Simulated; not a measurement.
# Magnetic order in a calculation of NiPtF₆

NiPtF₆, trigonal, space group R3̄ (No. 148). Collinear spins, PBEsol+U. Arrows show the moments; their direction in space is only a way to draw them. Other atoms are drawn small. Thin lines mark a cell that repeats in the calculation.

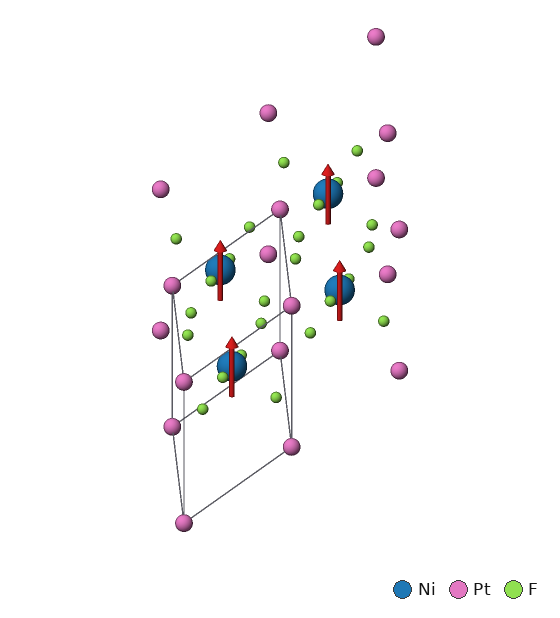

The Ni atoms carry 1.75 μB each, as the program attributes them to the atoms. The cell that ran holds one such atom, so the moments of all Ni atoms are parallel by construction. One run doesn't tell whether another order has a lower energy.

Measured cost: 77 s on 4 threads of Arm Neoverse V1, shared host (SCF, PBEsol+U, spin-polarised, NiPtF6, 8 atoms, k-mesh 8×8×8, cutoff 420 eV).
